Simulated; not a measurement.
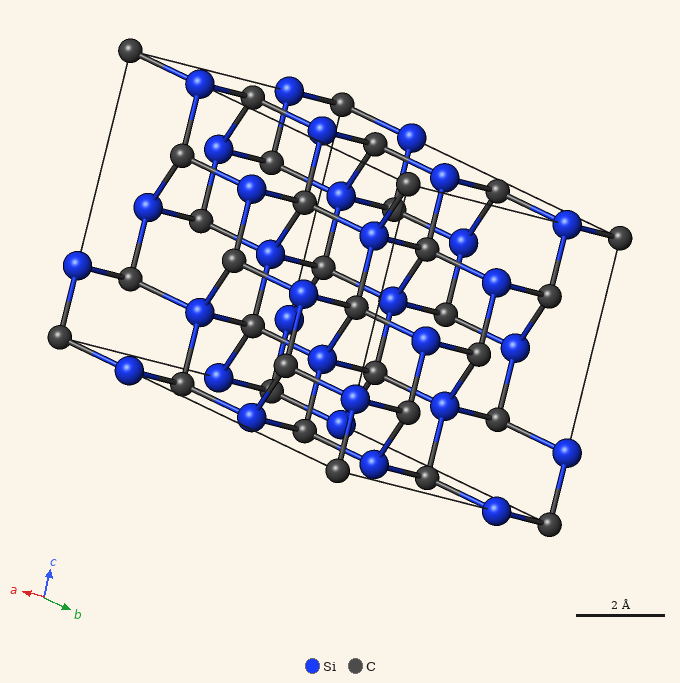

Fig. 1: The input geometry (ball-and-stick view of the cell of the calculation, seen at an oblique angle). An atom can appear more than once, as a periodic image.

## Single-point calculation, with input and output: SiC

The run: single-point calculation of SiC (F-43m, 32 atoms in the cell). Method and program: DFT, PBE, plane waves, PAW, no spin polarisation.

The structure derives from a Materials Project entry.

**The input**
```yaml
crystal:
  lattice:
    - [-4.3797259407, -4.3797259407, 4.3797259407]
    - [4.3797259407, -4.3797259407, -4.3797259407]
    - [4.3797259407, 4.3797259407, 4.3797259407]
  atoms:
    - { symbol: Si, position: [0.25, 0.75, 0.25] }
    - { symbol: Si, position: [0.0, 0.75, 0.5] }
    - { symbol: Si, position: [0.5, 0.5, 0.25] }
    - { symbol: Si, position: [0.25, 0.5, 0.5] }
    - { symbol: Si, position: [0.0, 0.5, 0.75] }
    - { symbol: Si, position: [0.75, 0.75, 0.75] }
    - { symbol: Si, position: [0.5, 0.75, 0.0] }
    - { symbol: Si, position: [0.0, 0.0, 0.25] }
    - { symbol: Si, position: [0.75, 0.25, 0.25] }
    - { symbol: Si, position: [0.5, 0.25, 0.5] }
    - { symbol: Si, position: [0.25, 0.25, 0.75] }
    - { symbol: Si, position: [0.0, 0.25, 0.0] }
    - { symbol: Si, position: [0.75, 0.5, 0.0] }
    - { symbol: Si, position: [0.75, 0.0, 0.5] }
    - { symbol: Si, position: [0.5, 0.0, 0.75] }
    - { symbol: Si, position: [0.25, 0.0, 0.0] }
    - { symbol: C, position: [0.25, 0.5, 0.25] }
    - { symbol: C, position: [0.0, 0.5, 0.5] }
    - { symbol: C, position: [0.5, 0.25, 0.25] }
    - { symbol: C, position: [0.25, 0.25, 0.5] }
    - { symbol: C, position: [0.0, 0.25, 0.75] }
    - { symbol: C, position: [0.75, 0.5, 0.75] }
    - { symbol: C, position: [0.5, 0.5, 0.0] }
    - { symbol: C, position: [1.0, 0.75, 0.25] }
    - { symbol: C, position: [0.75, 0.0, 0.25] }
    - { symbol: C, position: [0.5, 0.0, 0.5] }
    - { symbol: C, position: [0.25, 0.0, 0.75] }
    - { symbol: C, position: [0.0, 0.0, 0.0] }
    - { symbol: C, position: [0.75, 0.25, 0.0] }
    - { symbol: C, position: [0.75, 0.75, 0.5] }
    - { symbol: C, position: [0.5, 0.75, 0.75] }
    - { symbol: C, position: [0.25, 0.75, 0.0] }
basis:
  ecutwfc: 420
  xc_grid: 2
kpoints:
  mp_grid: { grid: [2, 2, 2], shift: [0.0, 0.0, 0.0] }
hamiltonian:
  xc: pbe
scf:
  occupations: { method: gaussian, width: 0.01 }
  mixing: { preconditioner: resta }
output:
  forces: true
  eigenvalues: true
  stress: true
```

Run on 4 threads of Arm Neoverse V2, 24 GiB of memory available, shared host.

Launch command:
```bash
dft run input.yaml --threads 4 --pin off --max-ram 10240MiB --backend cpu --events-out ev --progress --plain --runs-dir out
```

**The program's output**
```
Engine: dft, aarch64-unknown-linux-gnu
Pseudopotentials: kind: paw
Pseudopotential: Si, paw, valence charge 4, recommended cutoff 420 eV (normal), Si.paw
Pseudopotential: C, paw, valence charge 4, recommended cutoff 420 eV (normal), C.paw
Functional definition: PBE
  parameter kappa = 0.804
  parameter beta = 0.06672455060314922
  exchange = pbe_x(kappa = kappa, mu = beta*pi^2/3)
  correlation = pbe_c(beta = beta)
Crystal: 32 atoms, lattice volume = 336.048 Å³
Basis set: ecut = 420 eV, 6603 PW (Γ), exchange–correlation on 108×108×108 points (8 copies of the dense FFT grid, shifted against one another)
Bands: 96, of which v1, the nominal top of the filled ones, is band 64 counted from 1 (63 counted from 0)
Symmetry: 384 space group operations
Space group: F-43m (ITA 216), of the structure as read, at distance tolerance 7.0e-5 Å
k-points: 3 of 8
Non-local potential: Si, projectors of the file, l = 0: 2, l = 1: 2, l = 2: 2
Non-local potential: C, projectors of the file, l = 0: 2, l = 1: 2, l = 2: 1
PAW form: soft (Blöchl's): semilocal exchange-correlation on the pseudo side does not see the compensation charge
PAW one-centre angular grid: Si, 110 points (default); XC on 64 Gauss nodes
PAW one-centre angular grid: C, 110 points (default); XC on 64 Gauss nodes
Initial density: superposition of atomic densities (neutral atoms: chi_scale 0, normalization atom), corrected by the library's trained network
Initial wavefunctions: pseudopotential atomic-orbital guess
Functional: x = pbe(κ = 0.804, μ = 0.2195149727645171), c = pbe(β = 0.06672455060314922)
SCF iter   1: F=—  HF=-14194.554861 eV  |F-HF|=—  |Δ(HF+E_count)|=         —  Δρ=2.26e-3  dr2=1.80e-2  ethr=1.77e-3  ⟨swp⟩=6.0  Hψ=1225  notcnv=0  defer=27
preconditioner: resta → Resta (q_TF=auto, 2.323 Å⁻¹)  ε∞=4.8, the Penn estimate 4.759490030261493  [insulator: Δε(μ)=1.348 eV  Ē_g=11.819 eV  σ=0.010 eV  W_gap=1.00  ℏωp=22.9 eV]
SCF iter   2: F=—  HF=-14194.554224 eV  |F-HF|=—  |Δ(HF+E_count)|=   6.37e-4  Δρ=6.96e-4  dr2=1.03e-3  ethr=1.41e-5  ⟨swp⟩=2.3  Hψ=483  notcnv=0  defer=78
SCF iter   3: F=—  HF=-14194.554944 eV  |F-HF|=—  |Δ(HF+E_count)|=   7.20e-4  Δρ=2.68e-4  dr2=1.13e-4  ethr=8.06e-7  ⟨swp⟩=2.3  Hψ=426  notcnv=0  defer=12
automatic band count: iteration 3 solves 74 bands in place of 96: the levels show a gap, and the empty bands left out lie too high to hold charge; the band table lists the bands solved (type scf.n_extra_bands for more)
SCF iter   4: F=—  HF=-14194.555142 eV  |F-HF|=—  |Δ(HF+E_count)|=   1.99e-4  Δρ=3.39e-5  dr2=2.24e-6  ethr=8.79e-8  ⟨swp⟩=2.0  Hψ=398  notcnv=0  defer=12
SCF iter   5: F=—  HF=-14194.555086 eV  |F-HF|=—  |Δ(HF+E_count)|=   5.62e-5  Δρ=6.44e-6  dr2=1.01e-7  ethr=1.75e-9  ⟨swp⟩=2.0  Hψ=396  notcnv=0  defer=12
SCF iter   6: F=-14194.555086 eV  HF=-14194.555086 eV  |F-HF|=4.09e-10  |Δ(HF+E_count)|=   1.66e-7  Δρ=6.32e-7  dr2=1.12e-9  ethr=7.81e-11  ⟨swp⟩=8.3  Hψ=876  notcnv=0
SCF 1 converged in 6 iterations: F = -14194.555086 eV  dr2 = 1.12e-9
  greatest PAW one-centre occupation: 0.643 electrons in one spin orbital (limit 2), on the C atom at site 31 (counted from 0), in its partial waves of l = 0
SCF converged after 6 iterations
Free energy (F): -14194.555086 eV
Harris-Foulkes:  -14194.555086 eV  (|F-HF|=4.09e-10)
Internal energy: -14194.555086 eV  (E = F + TS)
E sigma→0 (E₀):  -14194.555086 eV
Fermi energy:    9.979609 eV
--- Per-component energies (eV) ---
  E_band       = 440.187845
  E_kinetic    = 2158.755298
  E_local      = -1685.141775  (includes V_loc(G=0)·N_el)
  E_nonlocal   = 826.602814
  E_hartree    = 515.306617
  E_xc         = -1683.776984
  E_vxc        = -1744.353016  (∫ρ·V_xc dr)
  E_paw        = -9792.363799  (= ΣΔE_a)
  E_vpaw       = -146.289359  (= ΣTr[D̂ρ^β])
  E_aug_tail   = 0.000182  (compensation charges beyond the density's cutoff)
  E_ewald      = -4533.937440
  E_smearing   = -0.000000  (= −TS)
  E_closure    = -0.000000  (closes the sum)
  Σ components = -14194.555086   (vs F -14194.555086, Δ=0.00e0)
--- Forces (eV/Å), atoms counted from 1 ---
  atom   1  Si    -0.00000000    -0.00000000    -0.00000000
  atom   2  Si    -0.00000000    -0.00000000     0.00000000
  atom   3  Si    -0.00000000    -0.00000000     0.00000000
  atom   4  Si    -0.00000000    -0.00000000    -0.00000000
  atom   5  Si    -0.00000000    -0.00000000     0.00000000
  atom   6  Si    -0.00000000    -0.00000000    -0.00000000
  atom   7  Si    -0.00000000    -0.00000000     0.00000000
  atom   8  Si    -0.00000000    -0.00000000     0.00000000
  atom   9  Si    -0.00000000    -0.00000000    -0.00000000
  atom  10  Si    -0.00000000    -0.00000000     0.00000000
  atom  11  Si    -0.00000000    -0.00000000    -0.00000000
  atom  12  Si    -0.00000000    -0.00000000     0.00000000
  atom  13  Si    -0.00000000    -0.00000000    -0.00000000
  atom  14  Si    -0.00000000    -0.00000000    -0.00000000
  atom  15  Si    -0.00000000    -0.00000000     0.00000000
  atom  16  Si    -0.00000000    -0.00000000    -0.00000000
  atom  17  C      0.00000000     0.00000000    -0.00000000
  atom  18  C     -0.00000000     0.00000000     0.00000000
  atom  19  C     -0.00000000    -0.00000000    -0.00000000
  atom  20  C     -0.00000000     0.00000000    -0.00000000
  atom  21  C     -0.00000000     0.00000000     0.00000000
  atom  22  C     -0.00000000    -0.00000000    -0.00000000
  atom  23  C     -0.00000000    -0.00000000    -0.00000000
  atom  24  C     -0.00000000     0.00000000     0.00000000
  atom  25  C     -0.00000000     0.00000000    -0.00000000
  atom  26  C      0.00000000    -0.00000000    -0.00000000
  atom  27  C     -0.00000000     0.00000000     0.00000000
  atom  28  C     -0.00000000     0.00000000     0.00000000
  atom  29  C     -0.00000000    -0.00000000    -0.00000000
  atom  30  C     -0.00000000    -0.00000000    -0.00000000
  atom  31  C     -0.00000000    -0.00000000    -0.00000000
  atom  32  C     -0.00000000     0.00000000     0.00000000
  max |Σ_I F_I| component: 2.08e-16 eV/Å
--- Stress (GPa, compression-positive) ---
       -0.011366       0.000000      -0.000000
       -0.000000      -0.011366       0.000000
        0.000000       0.000000      -0.011366
  P = ⅓ Tr σ = -0.0114 GPa (-0.114 kbar)
--- Band table (eV) ---
  k-point 0: bands = ["-5.9941", "-3.0092", "-3.0092", "-3.0092", "-3.0092", "-3.0092", "-3.0092", "-3.0092", "-3.0092", "-3.0092", "-3.0092", "-3.0092", "-3.0092", "-1.0451", "-1.0451", "-1.0451", "1.5422", "1.5422", "1.5422", "3.3843", "3.3843", "3.3843", "3.3843", "3.3843", "3.3843", "3.3843", "3.3843", "3.3843", "3.3843", "3.3843", "3.3843", "4.9981", "4.9981", "4.9981", "4.9981", "4.9981", "4.9981", "4.9981", "4.9981", "4.9981", "4.9981", "4.9981", "4.9981", "6.1361", "6.1361", "6.1361", "6.1361", "6.1361", "6.1361", "8.1164", "8.1164", "8.1164", "8.1164", "8.1164", "8.1164", "8.1164", "8.1164", "8.1164", "8.1164", "8.1164", "8.1164", "9.2934", "9.2934", "9.2934", "10.6659", "10.6659", "10.6659", "13.5666", "13.5666", "13.5666", "14.7690", "14.7690", "14.7690", "14.7690"]
  k-point 1: bands = ["-5.1980", "-5.1980", "-3.7034", "-3.7034", "-3.7034", "-3.7034", "-2.3037", "-2.3037", "-2.3037", "-2.3037", "-1.8415", "-1.8415", "-1.8415", "-1.8415", "-1.0501", "-1.0501", "1.5325", "1.5325", "1.5325", "1.5325", "2.0542", "2.0542", "3.1313", "3.1313", "3.1313", "3.1313", "3.3239", "3.3239", "3.3239", "3.3239", "3.8258", "3.8258", "5.4947", "5.4947", "5.4947", "5.4947", "5.6086", "5.6086", "5.6086", "5.6086", "6.2093", "6.2093", "6.2093", "6.2093", "6.6073", "6.6073", "6.7210", "6.7210", "7.0562", "7.0562", "7.0562", "7.0562", "7.7087", "7.7087", "7.7087", "7.7087", "7.7701", "7.7701", "7.7701", "7.7701", "7.8110", "7.8110", "9.1341", "9.1341", "12.3892", "12.3892", "12.9235", "12.9235", "12.9235", "12.9235", "14.5098", "14.5098", "14.5098", "14.5098"]
  k-point 2: bands = ["-4.4155", "-4.4155", "-4.4155", "-4.4155", "-4.4155", "-4.4155", "-2.4825", "-2.4825", "-2.4825", "-2.4825", "-0.8220", "-0.8220", "-0.8220", "-0.8220", "-0.8220", "-0.8220", "0.8396", "0.8396", "0.8396", "0.8396", "2.2912", "2.2912", "2.2912", "2.2912", "2.2912", "2.2912", "4.3735", "4.3735", "4.3735", "4.3735", "4.3735", "4.3735", "4.6656", "4.6656", "4.6656", "4.6656", "4.6656", "4.6656", "5.9439", "5.9439", "5.9439", "5.9439", "5.9439", "5.9439", "7.3782", "7.3782", "7.3782", "7.3782", "7.3782", "7.3782", "7.3782", "7.3782", "7.3782", "7.3782", "7.3782", "7.3782", "8.2440", "8.2440", "8.2440", "8.2440", "8.2440", "8.2440", "8.2440", "8.2440", "13.3036", "13.3036", "13.3036", "13.3036", "13.3036", "13.3036", "14.4805", "14.4805", "14.4805", "14.4805"]
```

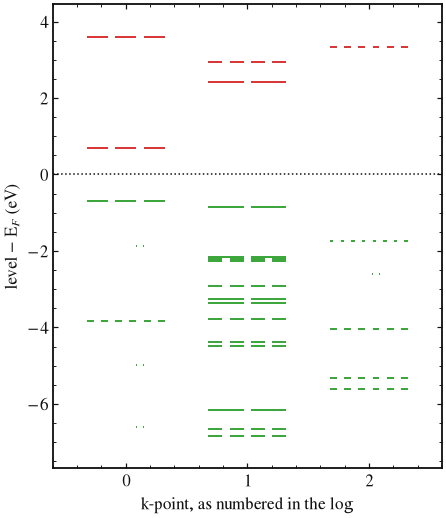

Fig. 2: Kohn–Sham levels near the Fermi level (dotted) at the few k-points that the log prints; levels within 0.02 eV of each other stand side by side. Among these points the highest filled and lowest empty levels are 1.37 eV apart, which is the gap on the mesh.

**Key numbers**

```csv
quantity,value
outcome,converged
space group (tolerance 0.01 Å),F-43m (216)
electrons treated,128
free energy,−14194.5551 eV
Fermi energy,9.980 eV
gap on the k-point mesh,1.37 eV
pressure,−0.01 GPa
largest force (length of the vector),under 0.001 eV/Å
wall time,1.5 s (CPU time 5.4 s)
peak memory,0.8 GiB
```

Settings chosen away from the usual ones: scf.mixing.preconditioner set to resta.
